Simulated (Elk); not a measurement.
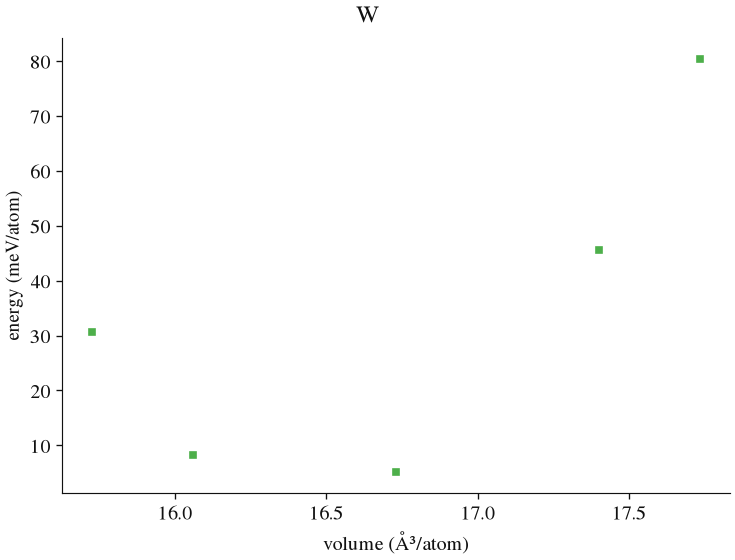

The figure shows the energy against volume for W, space group Fm-3m (No. 225).

Structure:
```xyz
1
Lattice="0.0000 2.0300 2.0300 2.0300 0.0000 2.0300 2.0300 2.0300 0.0000" Properties=species:S:1:pos:R:3 pbc="T T T"
W     0.0000    0.0000    0.0000
```

How it was computed, with Elk 11.2.3 (patched build): all-electron LAPW DFT, no spin polarisation; energies at scaled volumes of the given cell, shape and fractions fixed, counted from the fit's minimum, third-order Birch-Murnaghan fit. Level: PBE.

```
         setting        value
          k mesh     11×11×11
     occupations  Fermi–Dirac
  smearing width      0.05 eV
      potentials       APW+lo
program settings     rgkmax 8
```

The points at volume 16.40 Å³/atom and 17.07 Å³/atom are left out of the plot. What values does the calculation give there?

| volume (Å³/atom) | energy (meV/atom) |
| --- | --- |
| 16.40 | −0.26 |
| 17.07 | 20.03 |

Caveats: basis light for moduli.

The PBE single point behind this needed 2.5 min of wall time on 2 threads of Arm Neoverse N1. Command: `OMP_NUM_THREADS=2 elk`. The host was shared with other jobs.
